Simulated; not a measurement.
# N on the Cl site in KCl: how the atoms around it move

N on the Cl site in KCl, a crystal with space group Fm3̄m: charge state −2, in a supercell of 54 atoms whose total spin moment was set to 2 μB. The atoms were relaxed with PBEsol.

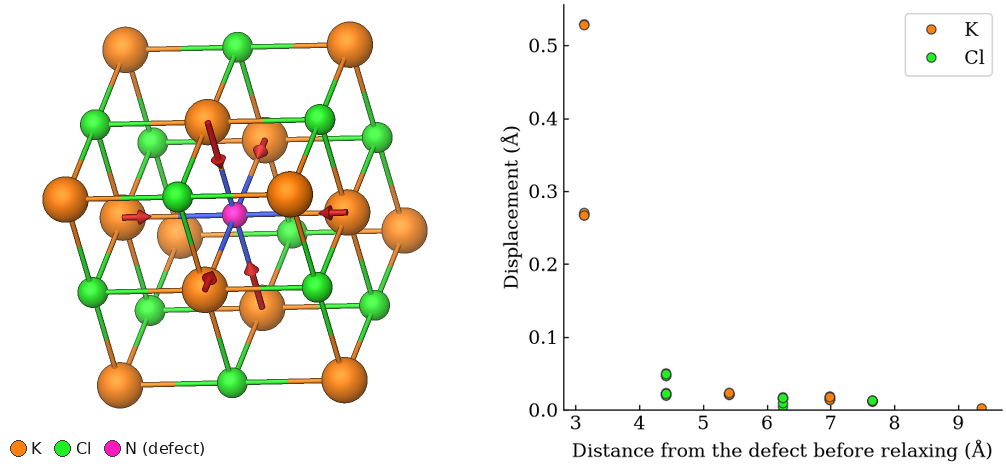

Left: the surroundings of the defect before relaxing, with arrows 3 times as long as the displacements. Right: how far each other atom moves.

The nearest neighbours of the N atom are six K. Their distance from it shrinks from 3.12 to 2.77 Å on average. They don't all do so alike: afterwards they lie between 2.59 and 2.86 Å away. The largest displacement of another atom is 0.53 Å; beyond 6.6 Å, half the shortest distance between a defect and its periodic image, no atom moves by more than 0.02 Å.

Cost of the run (relaxation of atoms, PBEsol, spin-polarised, K27NCl26, 54 atoms, charge -2, k-mesh 1×1×1, cutoff 420 eV): 12 min of wall time on 4 threads of Arm Neoverse V1, shared host.
